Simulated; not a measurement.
# AlAs: single-point calculation

The run: single-point calculation of AlAs (R3m, 2 atoms in the cell). Method and program: DFT PBE, scalar-relativistic, plane waves, PAW, no spin polarisation.

The structure derives from an entry of the Crystallography Open Database. It belongs to a series of runs on one base structure; here: band edges of the strained film's bulk.

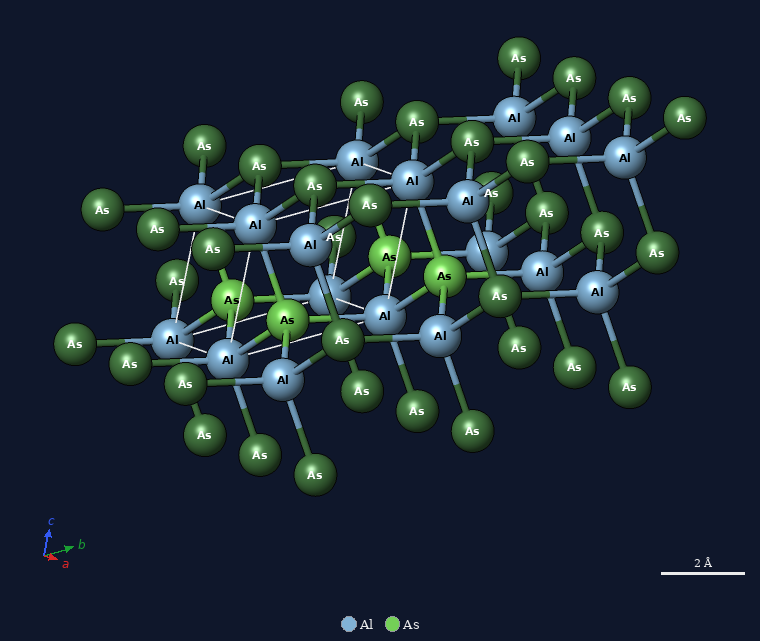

*The structure (ball-and-stick view of the reduced cell, repeated 2 × 2 × 1, seen slightly off an axis; neighbours outside the cell are drawn fainter). An atom can appear more than once, as a periodic image.*

Near neighbours in the periodic cell (some may lie outside the picture): Al has 4 As at 2.48 to 2.49 Å; As has 4 Al at 2.48 to 2.49 Å.

## The input
```yaml
crystal:
  lattice:
    - [4.062600367, 0.0, 1.70941e-05]
    - [-2.0313001835, 3.5183151233, -1.7094e-05]
    - [2.0313140459, -1.1727797113, 3.3023312587]
  atoms:
    - { symbol: Al, position: [0.0002121196, -0.0002121196, -0.0006363174] }
    - { symbol: As, position: [0.7497878804, 0.2502121196, 0.7506363174] }
basis:
  ecutwfc: 420
kpoints:
  mp_grid: { grid: [9, 9, 11] }
  band_path: { path: [VBM, CBM], npoints: 2 }
hamiltonian:
  xc: pbe
scf:
  occupations: { method: gaussian, width: 0.02 }
output:
  forces: true
  stress: true
  eigenvalues: true
```

Launched with:
```bash
dft run input.yaml --threads 1 --pin off --max-ram 2560MiB --backend cpu --events-out ev --progress --plain --runs-dir out
```

## The program's output
```
Warning: 4 symmetry operations that the atoms keep within the bar at which the run's group was sought (crystal.symmetry.tolerance 1.0e-5, or twice it) were not taken beside the 2 unitary ones that the detection took (of a slab, those that keep its plane). If the more symmetric cell is meant, write the vectors of crystal.lattice to more decimals, or, with the positions in fractional coordinates, give it by lengths and angles (which lays the cell in the standard orientation, to which the deck's other Cartesian keys then refer), with the lengths that are meant to be equal typed equal, the angles likewise, and each angle that the symmetry fixes typed at its exact value (of a frozen-density pass: in the run whose state it reads). The detection then takes those 4 too, where the atoms keep them as a group. The lattice (crystal.lattice as typed, or as saved on a frozen-density pass laid at its state's geometry) misses each of them by more than the tolerance, the farthest off changing a squared length by the fraction 1.7e-5. The run does not impose them: its cell is that one, or, where this deck is also told that its lattice was moved onto its group, that cell laid onto the operations that were taken. If the cell is strained on purpose, what lies past the tolerance is rightly left out.
Engine: dft, x86_64-unknown-linux-gnu
Pseudopotentials: kind: paw
Pseudopotential: Al, paw, valence charge 3, recommended cutoff 420 eV (normal), Al.paw
Pseudopotential: As, paw, valence charge 15, recommended cutoff 420 eV (normal), As.paw
Functional definition: PBE
  parameter kappa = 0.804
  parameter beta = 0.06672455060314922
  exchange = pbe_x(kappa = kappa, mu = beta*pi^2/3)
  correlation = pbe_c(beta = beta)
Crystal: 2 atoms, lattice volume = 47.202 Å³
Basis set: ecut = 420 eV, 941 PW (Γ), exchange–correlation on 60×60×60 points (8 copies of the dense FFT grid, shifted against one another)
Bands: 13, of which v1, the nominal top of the filled ones, is band 9 counted from 1 (8 counted from 0)
Symmetry: 2 space group operations
k-points: 250 of 891 (time reversal used)
Non-local potential: Al, projectors of the file, l = 0: 2, l = 1: 2, l = 2: 1
Non-local potential: As, projectors of the file, l = 0: 2, l = 1: 2, l = 2: 3, l = 3: 1
PAW form: soft (Blöchl's): semilocal exchange-correlation on the pseudo side does not see the compensation charge
PAW one-centre angular grid: Al, 110 points (default); XC on 64 Gauss nodes
PAW one-centre angular grid: As, 590 points (default); XC on 64 Gauss nodes
Initial density: superposition of atomic densities (neutral atoms: chi_scale 0, normalization atom), corrected by the library's trained network
Initial wavefunctions: pseudopotential atomic-orbital guess
Functional: x = pbe(κ = 0.804, μ = 0.2195149727645171), c = pbe(β = 0.06672455060314922)
SCF iter   1: F=—  HF=-5394.616214 eV  |F-HF|=—  |Δ(HF+E_count)|=         —  Δρ=1.84e-3  dr2=3.00e-3  ethr=1.77e-3  ⟨swp⟩=6.0  Hψ=20472  notcnv=0
preconditioner: auto → none  [insulator: Δε(μ)=1.515 eV  Ē_g=9.694 eV  σ=0.020 eV  W_gap=1.00  n_scr=14 (ndim 8)  ℏωp=15.3 eV  f_vac=0.009  D(μ)=0.00/eV (n_scr^D=0)  ε∞_Penn≈3.5]
SCF iter   2: F=—  HF=-5394.615281 eV  |F-HF|=—  |Δ(HF+E_count)|=   9.34e-4  Δρ=5.45e-4  dr2=1.44e-4  ethr=1.67e-5  ⟨swp⟩=2.1  Hψ=6905  notcnv=0
SCF iter   3: F=—  HF=-5394.615324 eV  |F-HF|=—  |Δ(HF+E_count)|=   4.33e-5  Δρ=2.17e-4  dr2=1.81e-5  ethr=7.99e-7  ⟨swp⟩=1.7  Hψ=3645  notcnv=0
SCF iter   4: F=—  HF=-5394.615343 eV  |F-HF|=—  |Δ(HF+E_count)|=   1.89e-5  Δρ=3.12e-5  dr2=2.55e-7  ethr=1.00e-7  ⟨swp⟩=2.0  Hψ=4250  notcnv=0
iter 5 did not close the SCF: its close was put off for the readings that it lacked (scf_convergence_deferred on its scf_iter line)
SCF iter   5: F=-5394.615343 eV  HF=-5394.615343 eV  |F-HF|=3.96e-8  |Δ(HF+E_count)|=   3.10e-7  Δρ=4.92e-6  dr2=1.25e-8  ethr=1.41e-9  ⟨swp⟩=2.0  Hψ=5500  notcnv=0
SCF iter   6: F=-5394.615343 eV  HF=-5394.615343 eV  |F-HF|=8.91e-10  |Δ(HF+E_count)|=   1.39e-8  Δρ=1.24e-6  dr2=5.16e-10  ethr=6.92e-11  ⟨swp⟩=2.0  Hψ=10699  notcnv=0
SCF 1 converged in 6 iterations: F = -5394.615343 eV  dr2 = 5.16e-10
  greatest PAW one-centre occupation: 0.999 electrons in one spin orbital (limit 2), on the As atom at site 1 (counted from 0), in its partial waves of l = 2
NSCF: frozen V_eff on 68 k-points
NSCF: frozen V_eff on 68 k-points
NSCF: frozen V_eff on 68 k-points
NSCF: frozen V_eff on 68 k-points
NSCF: frozen V_eff on 68 k-points
NSCF: frozen V_eff on 42 k-points
NSCF: frozen V_eff on 22 k-points
NSCF: frozen V_eff on 31 k-points
NSCF: frozen V_eff on 30 k-points
NSCF: frozen V_eff on 24 k-points
NSCF: frozen V_eff on 18 k-points
NSCF: frozen V_eff on 6 k-points
NSCF: frozen V_eff on 3 k-points
SCF converged after 6 iterations
Free energy (F): -5394.615343 eV
Harris-Foulkes:  -5394.615343 eV  (|F-HF|=8.91e-10)
Internal energy: -5394.615343 eV  (E = F + TS)
E sigma→0 (E₀):  -5394.615343 eV
Fermi energy:    6.730323 eV
--- Per-component energies (eV) ---
  E_band       = -273.350956
  E_kinetic    = 125.651671
  E_local      = -2144.382960  (includes V_loc(G=0)·N_el)
  E_nonlocal   = -660.055605
  E_hartree    = 1142.821095
  E_xc         = -118.581130
  E_vxc        = -107.758652  (∫ρ·V_xc dr)
  E_paw        = -2303.036881  (= ΣΔE_a)
  E_vpaw       = 227.552246  (= ΣTr[D̂ρ^β])
  E_aug_tail   = 0.000006  (compensation charges beyond the density's cutoff)
  E_ewald      = -1437.031540
  E_smearing   = -0.000000  (= −TS)
  E_closure    = 0.000000  (closes the sum)
  Σ components = -5394.615343   (vs F -5394.615343, Δ=0.00e0)
--- Forces (eV/Å), atoms counted from 1 ---
  atom   1  Al    -0.00000313     0.00000180     0.00033941
  atom   2  As     0.00000314    -0.00000181    -0.00033938
  max |Σ_I F_I| component: 3.13e-8 eV/Å
--- Stress (GPa, compression-positive) ---
       -0.439959       0.000163       0.000037
        0.000163      -0.439771      -0.000022
        0.000031      -0.000018       0.006001
  P = ⅓ Tr σ = -0.2912 GPa (-2.912 kbar)
--- Band table (eV; the first three rows and the last of 250) ---
  k-point 0: bands = ["-28.4364", "-28.4364", "-28.4358", "-28.4270", "-28.4270", "-5.7085", "5.9248", "5.9248", "5.9591", "7.6766", "10.1545", "10.1546", "10.2037"]
  k-point 1: bands = ["-28.4364", "-28.4364", "-28.4358", "-28.4270", "-28.4269", "-5.6307", "5.0571", "5.8376", "5.8376", "8.2820", "10.3111", "10.3112", "10.3340"]
  k-point 2: bands = ["-28.4362", "-28.4362", "-28.4357", "-28.4269", "-28.4269", "-5.4061", "3.6545", "5.6317", "5.6317", "8.5178", "10.6303", "10.6304", "11.1912"]
  k-point 249: bands = ["-28.4368", "-28.4349", "-28.4345", "-28.4274", "-28.4263", "-3.8719", "0.6969", "3.5723", "3.8920", "7.6616", "8.6105", "15.4752", "15.5099"]
```

## Results in brief

| quantity | value |
| --- | --- |
| outcome | converged |
| space group (tolerance 0.01 Å) | R3m (160) |
| electrons treated | 18 |
| free energy | −5394.6153 eV |
| Fermi energy | 6.730 eV |
| gap on the k-point mesh | 1.54 eV |
| gap on the band path | 1.49 eV |
| pressure | −0.29 GPa |
| largest force (length of the vector) | under 0.001 eV/Å |
| hardware | 1 thread of AMD EPYC (Zen 5), 160 GiB of memory available, shared host |
| wall time | 8.3 s |
| peak memory | 0.52 GiB |

## Notes

Warnings of the run: near-symmetries of the structure were not used.
